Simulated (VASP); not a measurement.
# Which axis? Three views of As

Arsenolamprite (As) (space group Cmce, No. 64), a = 3.672 Å, b = 11.118 Å and c = 4.619 Å. Cell and atoms were relaxed with r²SCAN with rVV10 dispersion in VASP.

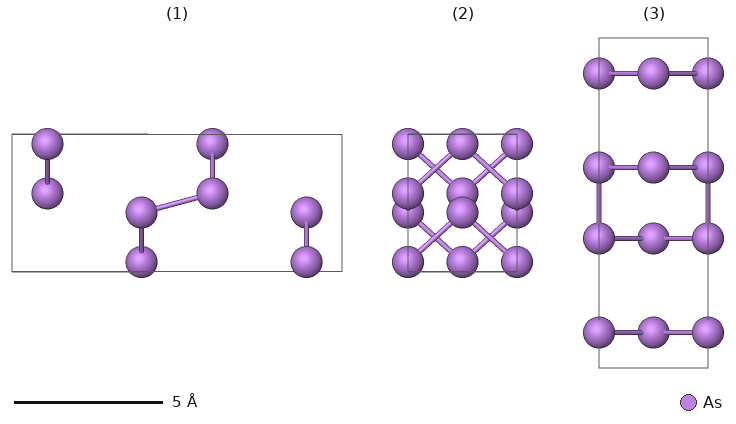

**Panel (1) looks down which axis?** Down a: its outline is spanned by b and c (11.12 by 4.62 Å), which the scale bar confirms.

**Panel (2) looks down which axis?** Down b: its outline is spanned by a and c (3.67 by 4.62 Å), which the scale bar confirms.

**Panel (3) looks down which axis?** Down c: its outline is spanned by a and b (3.67 by 11.12 Å), which the scale bar confirms.

Atoms that lie behind one another merge in such a view: the 12 balls drawn show at 8 places down a, 12 places down b and 12 places down c.

The relaxed cell's volume is 5.1 % larger than the measured one. This is not the usual form of As, which has the space group R3̄m.

Cost of the run (VASP, cell relaxation, r2SCAN+rVV10, As, 4 atoms, k-mesh 6×5×6, cutoff 400 eV): 7.6 min of wall time on 4 MPI ranks of Intel Xeon Platinum 8175M at 2.50GHz (Skylake/Cascade Lake), shared host.
